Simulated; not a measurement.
# MoS2 (layered bulk) (P6_3/mmc): band gap by G0W0 on PBEsol

How far does one-shot GW move the PBEsol gap of MoS2 (layered bulk) (P6_3/mmc)?

Calculated with an electronic-structure code; PBEsol, then G0W0 on it, plane waves, PAW.

**Experimental background.**

- Gap 1.87 eV: direct gap at K (A transition); photoreflectance; 295 K; bulk crystal (commercial Bridgman-grown bulk crystal) (“Photoacoustic and modulated reflectance studies of indirect and direct band gap in van der Waals crystals”, 2017, pmc:5684221).

- Gap 1.32 eV: optical gap from UV-Vis absorption; UV-Vis absorption, Tauc plot; powder (hydrothermal flower-like powder) (“Highly Selective NH3 Sensor Based on MoS2/WS2 Heterojunction”, 2023, pmc:10305116).

- Gap 1.3 eV: indirect gap emission from PL; photoluminescence, 532 nm excitation; 300 K; bulk crystal (natural single crystal) (“Multiwavelength excitation Raman Scattering Analysis of bulk and 2 dimensional MoS2: Vibrational properties of atomically thin MoS2 layers”, 2015, arxiv:1506.03228).

Report form: the programs' logs are mostly left out.

In doubt: masses and optical values from hybrid runs of this build are listed as unsure (in some of the runs), which bears on the screening that GW takes from such a start.

**1. Set-up**

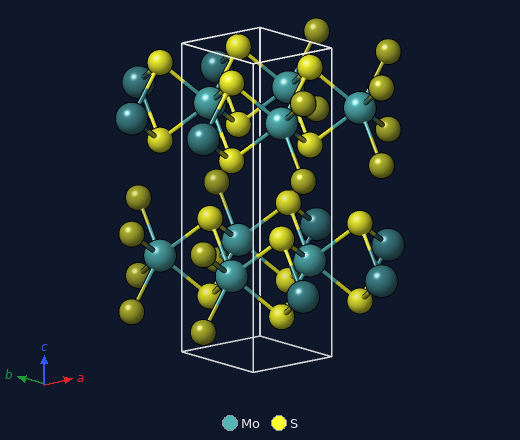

Start, viewed from a free direction; molybdenum teal, sulfur yellow. 2×2×1 cells are drawn. Some periodic images of atoms are drawn too.

The start is a generated structure, not a measured one.

The logs state that the PAW files were generated under PBE.

**2. Relaxing the structure**

The structure is relaxed first.

This step: DFT, PBEsol-D3(BJ), plane waves, PAW; PAW set soft_1.

The input, input.yaml:

```yaml
crystal:
  lattice:
    - [3.185, 0.0, 0.0]
    - [-1.5925, 2.7582909111, 0.0]
    - [0.0, 0.0, 12.4800000017]
  atoms:
    - { symbol: Mo, position: [0.3333333333, 0.6666666667, 0.25] }
    - { symbol: S, position: [0.6666666667, 0.3333333333, 0.3758012821] }
    - { symbol: S, position: [0.6666666667, 0.3333333333, 0.1241987179] }
    - { symbol: Mo, position: [0.6666666667, 0.3333333333, 0.75] }
    - { symbol: S, position: [0.3333333333, 0.6666666667, 0.8758012821] }
    - { symbol: S, position: [0.3333333333, 0.6666666667, 0.6241987179] }
kpoints:
  mp_grid: { grid: [9, 9, 2] }
hamiltonian:
  xc: pbesol
  dispersion: d3bj
  pseudopotentials: { kind: paw, paw: { folder: soft_1 }, xc_functional: pbe }
scf:
  occupations: { method: fermi_dirac, width: 0.02 }
relax:
  f_tol: 0.01
  max_steps: 100
  cell: {}
```

Launch:

```console
dft run input.yaml --threads 3 --pin off --max-ram 92160MiB --backend cuda --events-out ev --progress --plain --runs-dir out --devices 1 --max-vram 13GiB
```

Run time: 8.2 s. Hardware: 1 × NVIDIA H100 80GB HBM3 (shared by 6 runs) with 3 threads of AMD EPYC 7R13 (Zen 3), shared host; peak memory 0.99 GiB; 8.7 s of CPU time.

Step by step:

```tsv
step	energy less that of the first step (eV)	largest force component (eV/Å)	pressure (GPa)	volume (Å³)
1	0.0000	0.4661	-8.06	109.64
2	-0.1237	0.1693	4.00	94.86
3	-0.2328	0.0630	-0.76	99.04
4	-0.2352	0.0373	0.01	97.54
5	-0.2362	0.0152	0.08	98.04
6	-0.2362	0.0007	0.00	98.04
7*	-0.2342	0.0010	0.00	98.04
```

Relaxation steps marked * repeat the geometry before them on a plane-wave basis chosen anew for their cell, so energy and pressure can jump there.

Forces are held to the 24 operations that the run works with; a distortion that breaks them can't arise in this run.

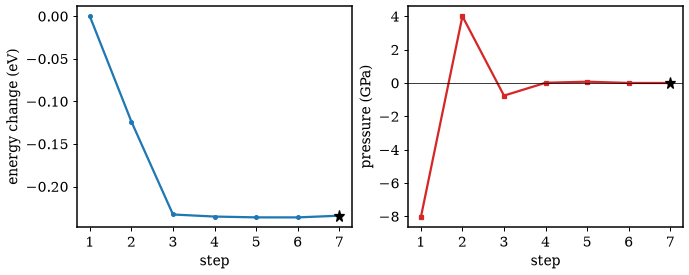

Energy and pressure along the relaxation. Stars mark steps on a basis chosen anew.

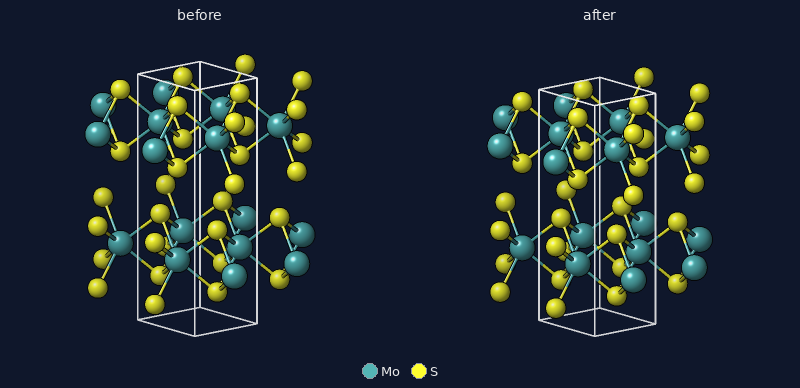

Before and after, at one scale.

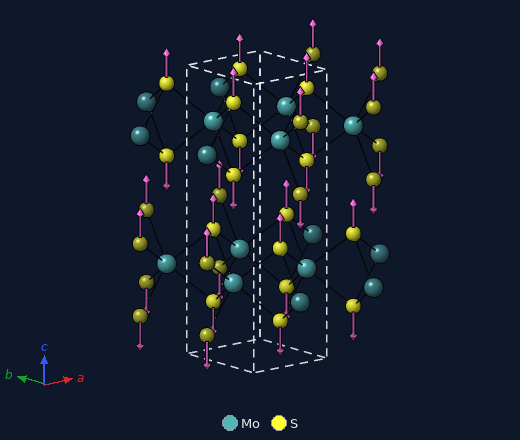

Displacements in the relaxation, exaggerated, measured against the changing cell; the longest in the cell stands for 0.09 Å. 2×2×1 cells are drawn. Some periodic images of atoms are drawn too.

```tsv
conventional cell, symmetrised	before	after	change
a (Å)	3.185	3.109	-2.4 %
b (Å)	3.185	3.109	-2.4 %
c (Å)	12.480	11.711	-6.2 %
volume (Å³/atom)	18.27	16.34	-10.6 %
```

The atoms that moved most (Å, as changes of fractional coordinates times the final cell):

```tsv
atom	dx	dy	dz	length
S6	0.000	0.000	-0.090	0.090
S3	0.000	0.000	-0.090	0.090
S2	0.000	0.000	0.090	0.090
S5	0.000	0.000	0.090	0.090
```

Final coordinates:

```xyz
6
Lattice="3.1091 0.0000 0.0000 -1.5545 2.6925 0.0000 0.0000 0.0000 11.7112" Properties=species:S:1:pos:R:3 pbc="T T T"
Mo    0.0000    1.7950    2.9278
S     1.5545    0.8975    4.4911
S     1.5545    0.8975    1.3645
Mo    1.5545    0.8975    8.7834
S     0.0000    1.7950   10.3466
S     0.0000    1.7950    7.2201
```

The program's warnings for this run: band table not solved further.

**3. The PBEsol band structure**

Levels along a band path and on the mesh show where this functional puts the band edges.

This step: DFT, PBEsol, plane waves, PAW; PAW set soft_1.

The input, input.yaml:

```yaml
crystal:
  lattice:
    - [3.1090582659, 0.0, 0.0]
    - [-1.5545291329, 2.6925234401, 0.0]
    - [0.0, 0.0, 11.7111663891]
  atoms:
    - { symbol: Mo, position: [0.3333333333, 0.6666666667, 0.25] }
    - { symbol: S, position: [0.6666666667, 0.3333333333, 0.3834849812] }
    - { symbol: S, position: [0.6666666667, 0.3333333333, 0.1165150188] }
    - { symbol: Mo, position: [0.6666666667, 0.3333333333, 0.75] }
    - { symbol: S, position: [0.3333333333, 0.6666666667, 0.8834849812] }
    - { symbol: S, position: [0.3333333333, 0.6666666667, 0.6165150188] }
kpoints:
  mp_grid: { grid: [12, 12, 2] }
  band_path:
    path:
      - [[0.0, 0.0, 0.0], [0.5, 0.0, 0.0], [0.33333333, 0.33333333, 0.0], [0.0, 0.0, 0.0], [0.0, 0.0, 0.5], [0.5, 0.0, 0.5], [0.33333333, 0.33333333, 0.5], [0.0, 0.0, 0.5]]
      - [[0.5, 0.0, 0.5], [0.5, 0.0, 0.0]]
      - [[0.33333333, 0.33333333, 0.5], [0.33333333, 0.33333333, 0.0]]
    npoints: 10
hamiltonian:
  xc: pbesol
  pseudopotentials: { kind: paw, paw: { folder: soft_1 }, xc_functional: pbe }
scf:
  occupations: { method: fermi_dirac, width: 0.02 }
  n_extra_bands: 6
output:
  eigenvalues: true
  forces: true
  stress: true
  write_density: true
  write_potential: true
  elf: true
  volumetric_format: npy
```

Run time: 7.2 s. Hardware: 1 × NVIDIA H100 80GB HBM3 (shared by 6 runs) with 3 threads; peak memory 0.97 GiB.

Numbers from this step:

```yaml
pressure: 4.085 GPa
filled_bands: 26
gap: 0.5451 eV
valence_top_at: Γ
conduction_bottom_at: k = (0.167, 0.167, 0.000)
least_direct_gap: 1.793 eV
```

Over mesh and path the gap is 0.545 eV, from k = Γ to k = (0.167, 0.167, 0.000). The least direct gap found is 1.793 eV, at k = (0.333, 0.333, 0.000). The pressure in this cell is 4 GPa; the cell is kept.

The electronic bands at the labelled points (eV, zero at the top of the highest nominally filled band):

```tsv
point	band 23	band 24	band 25	band 26	band 27	band 28	band 29	band 30
Γ	-2.26	-1.60	-0.96	0.00	2.03	2.03	2.08	2.08
M	-1.93	-1.73	-1.55	-1.52	1.60	1.68	1.90	2.35
K	-2.80	-2.80	-1.05	-0.75	1.04	1.04	1.28	2.77
Γ	-2.26	-1.60	-0.96	0.00	2.03	2.03	2.08	2.08
A	-2.31	-2.31	-0.26	-0.26	2.03	2.03	2.03	2.03
L	-1.74	-1.74	-1.60	-1.60	1.63	1.63	2.15	2.15
H	-3.17	-3.17	-0.93	-0.93	1.05	1.05	1.99	1.99
A	-2.31	-2.31	-0.26	-0.26	2.03	2.03	2.03	2.03
jump to L	-1.74	-1.74	-1.60	-1.60	1.63	1.63	2.15	2.15
M	-1.93	-1.73	-1.55	-1.52	1.60	1.68	1.90	2.35
jump to H	-3.17	-3.17	-0.93	-0.93	1.05	1.05	1.99	1.99
K	-2.80	-2.80	-1.05	-0.75	1.04	1.04	1.28	2.77
```

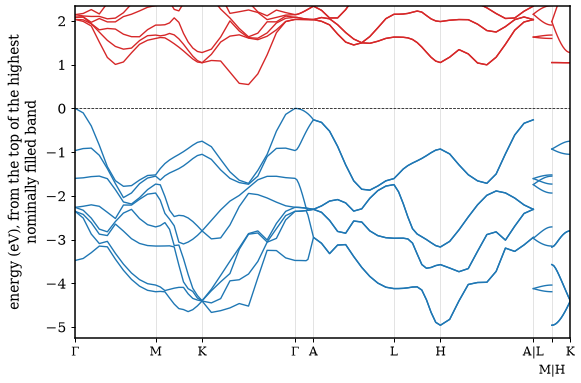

Electronic bands along the path; lines of filled and empty bands in two colours.

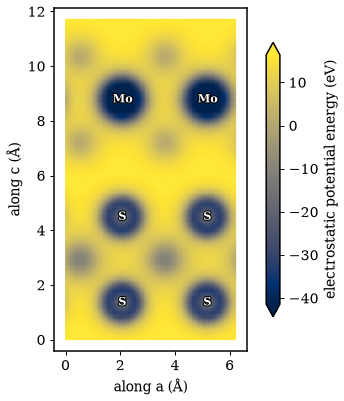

Electrostatic potential energy in the ac plane at fractional y = 0.333, with atoms of S and Mo within 0.2 Å of it. With pseudopotentials it is smooth inside the atoms' cores, unlike the true potential.

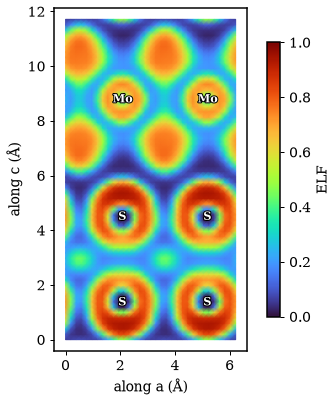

ELF in the ac plane at fractional y = 0.333, with atoms of S and Mo within 0.2 Å of it. It is the smooth field of the valence electrons, not physical close to the nuclei.

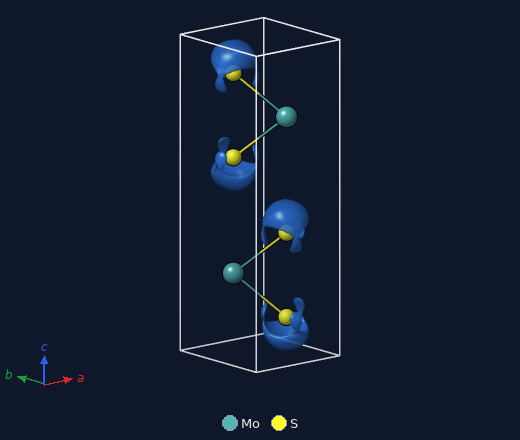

Surface of ELF = 0.85.

**4. One-shot GW**

G0W0 replaces the xc potential by a self-energy built once from the orbitals of the start. Levels are corrected in the window of bands that the input names, at points of the mesh.

This step: G0W0 on PBEsol, plane waves, PAW; PAW set soft_1.

input.yaml, the sections that differ from step 3:

```yaml
kpoints:
  mp_grid: { grid: [9, 9, 2] }
scf:
  occupations: { method: fixed }
gw:
  n_empty_bands: 408
  ecut_chi: 150.0
  qp_bands: [v2, c2]
  qp_kpoints: band_edges
  screening: { model: contour_deformation }
# crystal, hamiltonian: as in step 3
# output: removed
```

Wall time 87 s (1 × NVIDIA H100 80GB HBM3 (shared by 6 runs) with 3 threads); peak memory 2.1 GiB; 2.6 min of CPU time.

This step gave:

- bands summed: 434
- RPA ε∞ on this mesh (eigenvalues): 8.595, 15.49, 15.49
- plane waves in the screening matrix: 401
- q-points in the mesh: 162
- G0W0 gap over the corrected points: 1.035 eV
- k of the valence top: 0, 0, 0
- k of the conduction bottom: 0.1111, 0.2222, 0
- starting gap on the mesh: 0.6432 eV
- Z at the valence top: 0.7475
- Z at the conduction bottom: 0.7563
- least direct G0W0 gap over the corrected points: 2.197 eV

Over 16 of 24 irreducible mesh points the G0W0 gap is 1.035 eV, from k = Γ to k = (0.111, 0.222, 0.000). The PBEsol gap of this run on the mesh is 0.643 eV. The two states that bound the G0W0 gap lie that far apart at the start, so the correction of the gap is 1.035 − 0.643 = +0.392 eV. The start of this run differs from the step before in mesh (12×12×2 and 9×9×2).

Labels follow the order of the start: v1 is the top filled band, c1 the lowest empty one; levels that stay degenerate share a row, the window can cut a multiplet, doubted levels are not marked in this list, bands outside the window were not corrected, and the list may be a part of the corrected levels. The levels before and after the correction (eV, zero at the valence-band top of each column):

```tsv
	conduction bottom	valence top
Kohn-Sham	0.64	0.00
G0W0	1.04	0.00
```

```tsv
	level	occupation	energy (eV)
Kohn-Sham	Γ v2	2	-0.963
Kohn-Sham	Γ v1	2	0.000
Kohn-Sham	Γ c1-c2	0	2.034
Kohn-Sham	(0.111 0.222 0) v2	2	-1.795
Kohn-Sham	(0.111 0.222 0) v1	2	-1.713
Kohn-Sham	(0.111 0.222 0) c1	0	0.643
Kohn-Sham	(0.111 0.222 0) c2	0	1.580
G0W0	Γ v2	2	-1.340
G0W0	Γ v1	2	0.000
G0W0	Γ c1-c2	0	2.434
G0W0	(0.111 0.222 0) v2	2	-1.795
G0W0	(0.111 0.222 0) v1	2	-1.683
G0W0	(0.111 0.222 0) c1	0	1.035
G0W0	(0.111 0.222 0) c2	0	2.058
```

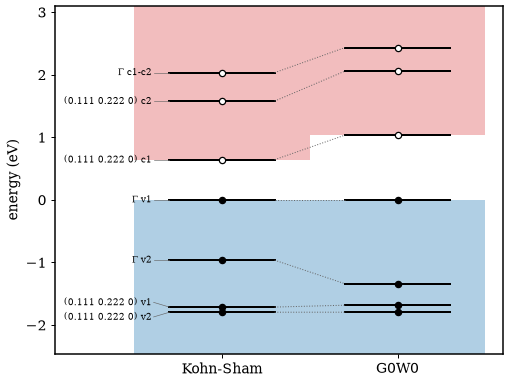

Levels before and after the correction. Shaded: valence and conduction bands. Filled marks are occupied levels, open marks empty ones.

The parts of the quasiparticle energy for the two states that bound the G0W0 gap, in eV on the run's own scale (QP = start + Σx + Σc − Vxc, with Σc at the quasiparticle energy):

```tsv
edge	k	band	start	Σx	Σc	Vxc	Z	QP
valence top	Γ	26	12.488	−19.717	0.323	−19.338	0.748	12.433
conduction bottom	(0.111, 0.222, 0.000)	27	13.131	−13.691	−3.916	−17.944	0.756	13.468
```

**5. Spin-orbit coupling**

This run has two-component orbitals with spin-orbit coupling.

This step: DFT, PBEsol with spin-orbit coupling, plane waves, PAW; PAW set soft_1.

input.yaml: that of step 4 with these lines changed.

```diff
@@ -13,13 +13,25 @@
 kpoints:
-  mp_grid: { grid: [9, 9, 2] }
+  mp_grid: { grid: [12, 12, 2] }
+  band_path:
+    path:
+      - [0.0, 0.0, 0.0]
+      - [0.5, 0.0, 0.0]
+      - [0.33333333, 0.33333333, 0.0]
+      - [0.0, 0.0, 0.5]
+      - [0.5, 0.0, 0.5]
+      - [0.33333333, 0.33333333, 0.5]
+      - [0.1666666667, 0.1666666667, 0.0]
+    npoints: 1
 hamiltonian:
   xc: pbesol
-  pseudopotentials: { kind: paw, paw: { folder: soft_1 }, xc_functional: pbe }
+  pseudopotentials: { kind: paw_fr, paw: { folder: soft_1 }, xc_functional: pbe }
 scf:
-  occupations: { method: fixed }
-gw:
-  n_empty_bands: 408
-  ecut_chi: 150.0
-  qp_bands: [v2, c2]
-  qp_kpoints: band_edges
-  screening: { model: contour_deformation }
+  occupations: { method: fermi_dirac, width: 0.02 }
+  n_extra_bands: 12
+magnetization:
+  noncollinear: true
+  spin_orbit: true
+output:
+  eigenvalues: true
+  forces: true
+  stress: true
```

Wall time 8.8 s (1 × NVIDIA H100 80GB HBM3 (shared by 6 runs) with 3 threads); peak memory 0.96 GiB; 21 s of CPU time.

Numbers from this step:

```
pressure             : 4.087 GPa
gap                  : 0.5406 eV
valence top at       : Γ
conduction bottom at : k = (0.167, 0.167, 0.000)
least direct gap     : 1.764 eV
```

Over mesh and listed points the gap is 0.541 eV, from k = Γ to k = (0.167, 0.167, 0.000). The least direct gap found is 1.764 eV, at k = (0.333, 0.333, 0.000). The pressure in this cell is 4 GPa; the cell is kept. PBEsol+SOC against PBEsol: 0.541 − 0.545 = −0.004 eV, with the same mesh, set of files (read in its fully relativistic form for the spin-orbit run) and cutoff, and both edges at the same k points. The spin-orbit run sees mesh and listed points alone, so its gap is an upper bound: the coupling can move an edge off these points, and the change over the zone, its sign included where it is small, is not known.

**6. Side by side**

Each gap is the least one over the points named; times are wall times on shared hosts, not benchmarks. A G0W0 time includes the run's own self-consistent start. Runs with listed points see these and the mesh alone, so an edge that moves elsewhere is missed. Rows marked * are further runs, not shown as steps, whose inputs differ from the G0W0 step on the same start in the columns given; solver thresholds can differ too.

```tsv
level	mesh	files, cutoff	bands summed, screening	points	gap (eV)	valence top	conduction bottom	least direct gap (eV)	time
PBEsol	12×12×2	soft_1 PAW, 420 eV	-	mesh and path	0.545	Γ	(0.167, 0.167, 0.000)	1.793	7.2 s
PBEsol+SOC	12×12×2	soft_1 PAW, 420 eV	-	mesh and listed points	0.541	Γ	(0.167, 0.167, 0.000)	1.764	8.8 s
G0W0@PBEsol*	9×9×2	soft_1 PAW, 420 eV	129, 60 eV	16 of 24 irreducible mesh points	0.937	Γ	(0.111, 0.222, 0.000)	2.211	33 s
G0W0@PBEsol	9×9×2	soft_1 PAW, 420 eV	434, 150 eV	16 of 24 irreducible mesh points	1.035	Γ	(0.111, 0.222, 0.000)	2.197	87 s
```

Computed less measured, in eV, for the reports listed at the start; nothing is added to the computed values:

```tsv
row	computed (eV)	1.87 eV (2017)	1.32 eV (2023)	1.3 eV (2015)
PBEsol, gap	0.545	−1.325	−0.775	−0.755
PBEsol+SOC, gap	0.541	−1.329	−0.779	−0.759
G0W0@PBEsol, gap	1.035	−0.835	−0.285	−0.265
G0W0@PBEsol, least direct gap	2.197	+0.327	+0.877	+0.897
```

**7. Results**

| Quantity | Value |
| --- | --- |
| PBEsol gap over mesh and path | 0.545 eV, from k = Γ to k = (0.167, 0.167, 0.000) |
| G0W0@PBEsol gap over 16 of 24 irreducible mesh points | 1.035 eV, from k = Γ to k = (0.111, 0.222, 0.000) |
| PBEsol+SOC gap over mesh and listed points | 0.541 eV |
| GW settings | 9×9×2 mesh, 408 empty bands, screening to 150 eV, PAW set soft_1 files |
| known limits | finite bands, screening cutoff and k mesh; no spin-orbit coupling in G0W0 |

What this shows: Over 16 of 24 irreducible mesh points the G0W0 gap is 1.035 eV, from k = Γ to k = (0.111, 0.222, 0.000). The PBEsol gap of this run on the mesh is 0.643 eV. The two states that bound the G0W0 gap lie that far apart at the start, so the correction of the gap is 1.035 − 0.643 = +0.392 eV. The valence state moves by 12.433 − 12.488 = −0.055 eV and the conduction state by 13.468 − 13.131 = +0.337 eV, on the run's own scale; with 129 bands the edge states move by +0.509 and +0.803 eV, so the split between the edges depends on the bands and cutoff. Over mesh and path, PBEsol puts the conduction bottom at k = (0.167, 0.167, 0.000), where no G0W0 correction was computed. The G0W0 gap over the whole zone is therefore not known from this run; at its settings it can only be equal to or under the 1.035 eV found, and no correction is carried over from another point. For the start itself the gap is 0.545 eV over mesh and path and 0.643 eV on the mesh of the G0W0 run, in runs that differ in mesh (12×12×2 and 9×9×2). From 129 bands and 60 eV to 434 bands and 150 eV the gap moves by 1.035 − 0.937 = +0.098 eV; bands and screening cutoff rise together, so their parts are not told apart. Two runs can't test a law of convergence, so the limit is not known. G0W0 on other starts in this series, not shown as steps and not all at these settings: 1.181 eV on HSE06 (9×9×2, soft_1 PAW, 216 bands, 90 eV). PBEsol+SOC against PBEsol: 0.541 − 0.545 = −0.004 eV, with the same mesh, set of files (read in its fully relativistic form for the spin-orbit run) and cutoff, and both edges at the same k points. The spin-orbit run sees mesh and listed points alone, so its gap is an upper bound: the coupling can move an edge off these points, and the change over the zone, its sign included where it is small, is not known. What spin-orbit coupling does to the G0W0 levels was not computed, so no sum with the G0W0 gap is formed. Against experiment, G0W0@PBEsol at 1.035 eV lies −0.835 eV from 1.87 eV (2017), −0.285 eV from 1.32 eV (2023) and −0.265 eV from 1.3 eV (2015). The reports themselves run from 1.3 eV to 1.87 eV. The differences hold parts that these runs do not separate: finite bands, cutoffs and mesh, points of the zone that were not corrected, the start of G0W0, spin-orbit coupling missing from it, static nuclei, no electron-hole attraction, a cell that is not a measured one, and what each experiment reads as the gap. How much each gives is not known from the steps shown. The G0W0 runs are scalar-relativistic. No pair of G0W0 runs that differ in the mesh alone is shown (9×9×2 is a supercell whose nearest images lie 23 Å apart), so the error from the mesh is not known here. G0W0 is shown with one set of atomic data (soft_1 PAW), so the error from the files is not known here.

[Paths, hosts, dates, memory and timing lines, banners, echoed tables and standing remarks are left out of the program output.]

[Logs are printed without paths, hosts, clocks, repeated set-up lines and the standing remarks that a program may print on its own settings, such as how far it seeks lower states.]

[Runs of the session that timed out or met a known fault of the program may be left out.]

[Cells called generated may have been cut or substituted from an entry of the Crystallography Open Database or the Materials Project.]

[Hosts, paths, dates, database ids (printed as entryN), source tags and the programs' standing remarks are cut or masked in the printed files.]

[Where an RPA ε∞ is given, it is that of the G0W0 mesh and is not shown converged in it. Names of k-points follow the symmetry that the program found, which can be lower than the space group named. Band edges on a path are those of the sampled points; other points can move an edge, and change direct to indirect where valleys lie close.]

[Hybrid gaps are those of their k-mesh and are not shown converged in it.]
